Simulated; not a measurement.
# BrFH3NSi2: a spread of methods and bases

How do the results and run time of BrFH3NSi2 respond when the settings are drawn wide?

Method: the settings change from run to run; program: unnamed code, Gaussian basis.

### Step 1. The molecule

An earlier PBE0-D4 in a triple-zeta def2 set relaxation fixed the geometry.

8 atoms, charge 0, spin multiplicity 1.

Atoms are counted from 1 here; the program's logs count them from 0.

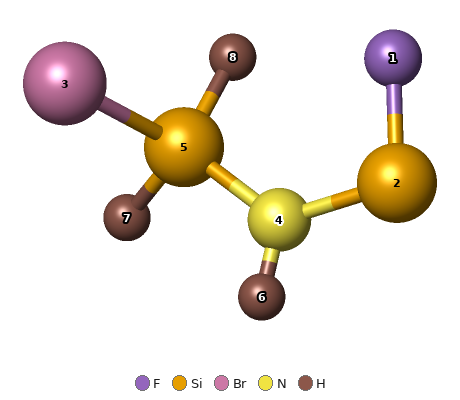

The geometry (fluorine purple, silicon amber, bromine pink, nitrogen yellow, hydrogen brown); atoms are numbered from 1 in the order of the file.

### Step 2. HF/aug-cc-pVDZ

Set apart from the defaults: charge +1, multiplicity 2, finite nuclei, high accuracy.

in.yaml

```yaml
crystal:
  periodic: [false, false, false]
  atoms:
    - {symbol: F, position_ang: [-0.629373, -2.021866, 1.113545]}
    - {symbol: Si, position_ang: [-0.844348, -0.652386, 1.947605]}
    - {symbol: Br, position_ang: [2.442640, -0.029119, -0.925917]}
    - {symbol: N, position_ang: [-0.340746, 0.474289, 0.743746]}
    - {symbol: Si, position_ang: [0.236003, 0.241453, -0.874271]}
    - {symbol: H, position_ang: [-0.340385, 1.437478, 1.059829]}
    - {symbol: H, position_ang: [-0.058196, 1.459098, -1.662178]}
    - {symbol: H, position_ang: [-0.373396, -0.966147, -1.458159]}
basis:
  gaussian: {orbitals: aug-cc-pVDZ, nuclear_model: gaussian}
total_charge: 1
magnetization: {spin_polarized: true, initial_magnetization: 1}
hamiltonian: {xc: {name: HF}}
accuracy: high
```

Command:

```bash
$ dft run in.yaml --threads 4 --pin off --events-out ev --progress --plain --max-ram 10444MiB
```

Standard output:

```text
Functional definition: HF
  name "HF"
  cite "Fock, Z. Phys. 61, 126 (1930) doi:10.1007/BF01340294"
  parent pbe
  exchange = exact_x
  correlation = 0
3261 factors; integrals over basis functions are off by at most 4.4e-9 eV
mean field evaluation 1: about -89944.6223 eV, gradient 4.3e1 eV
mean field evaluation 2: about -89944.6612 eV, gradient 4.3e1 eV
mean field evaluation 4: about -89952.6352 eV, gradient 3.3e0 eV
mean field evaluation 8: about -89952.8125 eV, gradient 2.8e-1 eV
mean field evaluation 16: about -89948.7922 eV, gradient 1.7e1 eV
mean field evaluation 32: about -89951.7579 eV, gradient 6.7e-2 eV
mean field evaluation 64: about -89942.5044 eV, gradient 4.6e1 eV
mean field evaluation 96: about -89947.4809 eV, gradient 3.2e1 eV
mean field evaluation 128: about -89951.9530 eV, gradient 8.5e0 eV
mean field -89952.81518040 eV, -3305.7049856716 hartree, gradient 8.2e-8 eV, S^2 0.758568; 2 other end points of the search recorded, 0 dependent functions left out
reference -89952.81518040 eV, -3305.7049856716 hartree; 41, 40 occupied and 122, 123 virtual orbitals, 3261 factors
Total energy: -89952.81518040 eV, -3305.7049856716 hartree
```

It took 17 s on 4 threads of Arm Neoverse V2, shared host; peak memory 1.1 GiB.

⟨S²⟩ 0.759.

### Step 3. BHLYP/def2-SVP

This run has D4 dispersion.

in.yaml, as its differences from that of step 2:

```diff
@@ -12,6 +12,4 @@
 basis:
-  gaussian: {orbitals: aug-cc-pVDZ, nuclear_model: gaussian}
-total_charge: 1
-magnetization: {spin_polarized: true, initial_magnetization: 1}
-hamiltonian: {xc: {name: HF}}
-accuracy: high
+  gaussian: {orbitals: def2-SVP}
+hamiltonian: {xc: {name: BHLYP}, dispersion: d4}
+output: {forces: true}
```

Launched as before.

Standard output (excerpt; [...] marks lines left out):

```text
Functional definition: BHLYP
  name "BHLYP"
  cite "Becke, J. Chem. Phys. 98, 1372 (1993) doi:10.1063/1.464304"
  cite "Becke, Phys. Rev. A 38, 3098 (1988) doi:10.1103/PhysRevA.38.3098"
  cite "Lee, Yang & Parr, Phys. Rev. B 37, 785 (1988) doi:10.1103/PhysRevB.37.785"
[...]
1064 factors; integrals over basis functions are off by at most 1.1e-3 eV
[...]
mean field -90041.87689644 eV, -3308.9779433681 hartree, gradient 4.3e-5 eV, S^2 0.000000; 0 other end points of the search recorded, 0 dependent functions left out
[...]
reference -90041.87708006 eV, -3308.9779501158 hartree; 41, 41 occupied and 70, 70 virtual orbitals, 1064 factors
Total energy: -90042.22643610 eV, -3308.9907887134 hartree
Atom 0 at    -0.629373    -2.021866     1.113545 Å, force     0.098638    -0.352498    -0.312563 eV/Å
Atom 1 at    -0.844348    -0.652386     1.947605 Å, force    -0.118611     0.355442     0.407548 eV/Å
Atom 2 at     2.442640    -0.029119    -0.925917 Å, force     0.117923    -0.017571     0.025862 eV/Å
Atom 3 at    -0.340746     0.474289     0.743746 Å, force    -0.002523     0.126041     0.075010 eV/Å
Atom 4 at     0.236003     0.241453    -0.874271 Å, force    -0.153363    -0.047487    -0.275701 eV/Å
Atom 5 at    -0.340385     1.437478     1.059829 Å, force     0.000182    -0.075487    -0.015621 eV/Å
Atom 6 at    -0.058196     1.459098    -1.662178 Å, force     0.013923    -0.100008     0.063975 eV/Å
Atom 7 at    -0.373396    -0.966147    -1.458159 Å, force     0.043829     0.111568     0.031490 eV/Å
Dipole moment:    -0.291043     0.440790     0.065899 e Å
```

Wall time 1.4 s (4 threads of Arm Neoverse V2, shared host); peak memory 0.25 GiB.

Largest force 0.554 eV/Å, dipole 2.56 D.

### Step 4. PBE0-DH/def2-TZVP

Options: atoms shaken by 0.15 Å.

in.yaml

```yaml
crystal:
  periodic: [false, false, false]
  atoms:
    - {symbol: F, position_ang: [-0.671953, -1.938263, 0.977622]}
    - {symbol: Si, position_ang: [-0.768018, -0.742402, 1.956829]}
    - {symbol: Br, position_ang: [2.372485, 0.133989, -1.235024]}
    - {symbol: N, position_ang: [-0.225309, 0.495194, 0.954102]}
    - {symbol: Si, position_ang: [0.250529, 0.062418, -0.952015]}
    - {symbol: H, position_ang: [-0.059384, 1.385732, 1.016505]}
    - {symbol: H, position_ang: [-0.021306, 1.288751, -1.666889]}
    - {symbol: H, position_ang: [-0.350953, -0.962371, -1.439641]}
basis:
  gaussian: {orbitals: def2-TZVP}
hamiltonian: {xc: {name: PBE0-DH}}
output: {forces: true}
```

Launched as before.

Standard output (excerpt; [...] marks lines left out):

```text
Functional definition: PBE0-DH
  name "PBE0-DH"
  cite "Brémond & Adamo, J. Chem. Phys. 135, 024106 (2011) doi:10.1063/1.3604569"
  cite "Perdew, Burke & Ernzerhof, Phys. Rev. Lett. 77, 3865 (1996) doi:10.1103/PhysRevLett.77.3865"
[...]
1319 factors; integrals over basis functions are off by at most 8.8e-4 eV
[...]
mean field -90035.25065330 eV, -3308.7344334238 hartree, gradient 6.4e-6 eV, S^2 0.000000; 0 other end points of the search recorded, 0 dependent functions left out
21 core orbitals not correlated: weight in the atoms' cores, before any rotation towards them, 1.000 or more for the frozen orbitals, at most 0.000 for the correlated occupied ones
reference -90035.25067372 eV, -3308.7344341743 hartree; 20, 20 occupied and 161, 161 virtual orbitals, 1319 factors
second order -31.07078489 eV of doubles, -0.00000000 eV of singles
[...]
Total energy: -90039.13452183 eV, -3308.8771629598 hartree
Atom 0 at    -0.671953    -1.938263     0.977622 Å, force     0.198363    -1.911555    -1.635931 eV/Å
Atom 1 at    -0.768018    -0.742402     1.956829 Å, force    -0.322404     1.986408     2.199984 eV/Å
Atom 2 at     2.372485     0.133989    -1.235024 Å, force     1.331442    -0.523256     0.056381 eV/Å
Atom 3 at    -0.225309     0.495194     0.954102 Å, force    -0.072314    -7.191595    -4.786491 eV/Å
Atom 4 at     0.250529     0.062418    -0.952015 Å, force     1.088680     5.494553     5.040754 eV/Å
Atom 5 at    -0.059384     1.385732     1.016505 Å, force     0.922893     6.154639     1.130463 eV/Å
Atom 6 at    -0.021306     1.288751    -1.666889 Å, force    -0.742214     0.442440    -0.215974 eV/Å
Atom 7 at    -0.350953    -0.962371    -1.439641 Å, force    -2.404446    -4.451635    -1.789186 eV/Å
Dipole moment:    -0.061253     0.251079    -0.255654 e Å
```

Wall time 9.5 s (4 threads of Arm Neoverse V2, shared host); peak memory 0.67 GiB.

Largest force 8.639 eV/Å, dipole 1.75 D.

### Step 5. HSE06/aug-pcseg-2

Options: multiplicity 3, restricted open-shell orbitals.

in.yaml

```yaml
crystal:
  periodic: [false, false, false]
  atoms:
    - {symbol: F, position_ang: [-0.629373, -2.021866, 1.113545]}
    - {symbol: Si, position_ang: [-0.844348, -0.652386, 1.947605]}
    - {symbol: Br, position_ang: [2.442640, -0.029119, -0.925917]}
    - {symbol: N, position_ang: [-0.340746, 0.474289, 0.743746]}
    - {symbol: Si, position_ang: [0.236003, 0.241453, -0.874271]}
    - {symbol: H, position_ang: [-0.340385, 1.437478, 1.059829]}
    - {symbol: H, position_ang: [-0.058196, 1.459098, -1.662178]}
    - {symbol: H, position_ang: [-0.373396, -0.966147, -1.458159]}
basis:
  gaussian: {orbitals: aug-pcseg-2}
magnetization: {spin_polarized: false, initial_magnetization: 2}
hamiltonian: {xc: {name: HSE06}}
```

The command is unchanged.

Standard output (excerpt; [...] marks lines left out):

```text
Functional definition: HSE06
  name "HSE06"
  cite "Heyd, Scuseria & Ernzerhof, J. Chem. Phys. 118, 8207 (2003) doi:10.1063/1.1564060"
  cite "Krukau, Vydrov, Izmaylov & Scuseria, J. Chem. Phys. 125, 224106 (2006) doi:10.1063/1.2404663"
  cite "Heyd & Scuseria, J. Chem. Phys. 120, 7274 (2004) doi:10.1063/1.1668634"
  cite "Ernzerhof & Perdew, J. Chem. Phys. 109, 3313 (1998) doi:10.1063/1.476928"
  cite "Perdew, Burke & Ernzerhof, Phys. Rev. Lett. 77, 3865 (1996) doi:10.1103/PhysRevLett.77.3865"
  parent pbe
[...]
  # The whole range is PBE's own exchange, as in plane waves. The composition of these papers is wPBEh.
[...]
1716 factors; their error is unknown
158 factors; integrals over basis functions are off by at most 4.3e-6 eV
[...]
mean field -90042.47262776 eV, -3308.9998360902 hartree, gradient 2.5e-5 eV, S^2 2.000000; 0 other end points of the search recorded, 0 dependent functions left out
reference -90042.47271025 eV, -3308.9998391215 hartree; 42, 40 occupied and 278, 280 virtual orbitals, 1716 factors
Total energy: -90042.47271025 eV, -3308.9998391215 hartree
```

Run time: 21 s. Hardware: 4 threads of Arm Neoverse V2, shared host; peak memory 1.5 GiB.

### Step 6. wB97X/STO-3G

Set apart from the defaults: a grid of angular degree 47, high accuracy.

in.yaml, as its differences from that of step 5:

```diff
@@ -12,4 +12,5 @@
 basis:
-  gaussian: {orbitals: aug-pcseg-2}
-magnetization: {spin_polarized: false, initial_magnetization: 2}
-hamiltonian: {xc: {name: HSE06}}
+  gaussian: {orbitals: STO-3G, final_grid: {core_spheres: 20, valence_spheres: 16, degree: 47}}
+hamiltonian: {xc: {name: wB97X}}
+accuracy: high
+output: {forces: true}
```

Launched as before.

Standard output (excerpt; [...] marks lines left out):

```text
Functional definition: wB97X
  name "wB97X"
  cite "Chai & Head-Gordon, J. Chem. Phys. 128, 084106 (2008) doi:10.1063/1.2834918"
  cite "Becke, J. Chem. Phys. 107, 8554 (1997) doi:10.1063/1.475007"
[...]
  # The coefficients of nought are those of the uniform gas.
[...]
      + exact_x_lr(omega)
[...]
      + integral(e_c_pw_opposite_spin*poly(b97_u_opposite, 1, cos1, cos2, cos3, cos4))
893 factors; integrals over basis functions are off by at most 2.9e-8 eV
254 factors; integrals over basis functions are off by at most 1.7e-9 eV
[...]
mean field -89052.36311901 eV, -3272.6139827638 hartree, gradient 5.4e-8 eV, S^2 0.000000; 0 other end points of the search recorded, 0 dependent functions left out
[...]
reference -89052.36311692 eV, -3272.6139826872 hartree; 41, 41 occupied and 8, 8 virtual orbitals, 893 factors
Total energy: -89052.36311692 eV, -3272.6139826872 hartree
Atom 0 at    -0.629373    -2.021866     1.113545 Å, force     0.215165    -0.186187    -0.618428 eV/Å
Atom 1 at    -0.844348    -0.652386     1.947605 Å, force    -0.383833     0.307548     1.108136 eV/Å
Atom 2 at     2.442640    -0.029119    -0.925917 Å, force    -0.171625    -0.010265    -0.018757 eV/Å
Atom 3 at    -0.340746     0.474289     0.743746 Å, force     0.024371    -1.327600    -0.560740 eV/Å
Atom 4 at     0.236003     0.241453    -0.874271 Å, force    -0.150783     0.252472    -0.778394 eV/Å
Atom 5 at    -0.340385     1.437478     1.059829 Å, force     0.046698     1.087198     0.243344 eV/Å
Atom 6 at    -0.058196     1.459098    -1.662178 Å, force     0.127947    -0.803138     0.358116 eV/Å
Atom 7 at    -0.373396    -0.966147    -1.458159 Å, force     0.292061     0.679972     0.266723 eV/Å
Dipole moment:    -0.459227     0.239774     0.055169 e Å
```

Run time: 1.4 s. Hardware: 4 threads of Arm Neoverse V2, shared host.

Largest force 1.441 eV/Å, dipole 2.50 D.

(Part 1 of 2 ends here.)
